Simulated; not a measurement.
# Light absorbed by a sheet of PbO

A sheet of PbO, with a period of 3.754 Å along x and 3.582 Å along y. Its cell was built from a single layer of SnO, with all Sn replaced by Pb. The program computed the response with PBE and spin–orbit coupling, from independent transitions between the bands, on a mesh of 12 × 14 × 1 k-points, with Gaussian lines of 0.17 eV full width. The curve is for a free sheet in a vacuum, with light falling on it at a right angle.

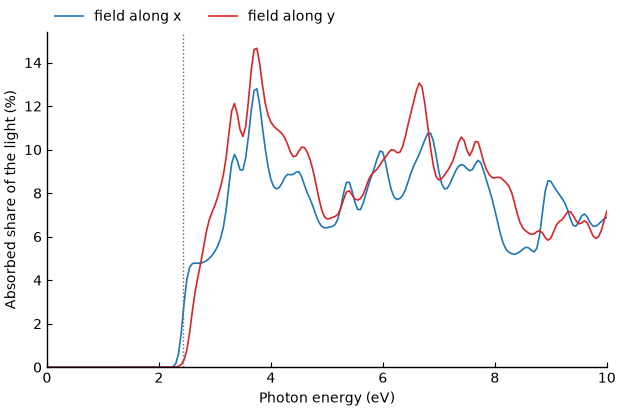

The dotted line marks the smallest vertical gap on the mesh, 2.44 eV. In the range drawn, with the field along x, absorption is strongest at 3.8 eV, where the sheet takes up 12.8 % of the light. With the field along y, absorption is strongest at 3.8 eV, where the sheet takes up 14.7 % of the light.

The attraction between electron and hole, which binds excitons especially strongly in sheets, is left out. Local fields are left out too. PBE as a rule gives too small a gap, which the missing attraction, strong in sheets, offsets in part. Whether the sheet is stable in this form isn't tested.

Cost of the run (SCF and optical response, PBE, spin-orbit, PbO, 4 atoms, k-mesh 7×8×1, cutoff 420 eV, dense mesh 12×14×1): 6.3 min of wall time on 4 threads of AMD EPYC 7R43 (Zen 3), shared host.
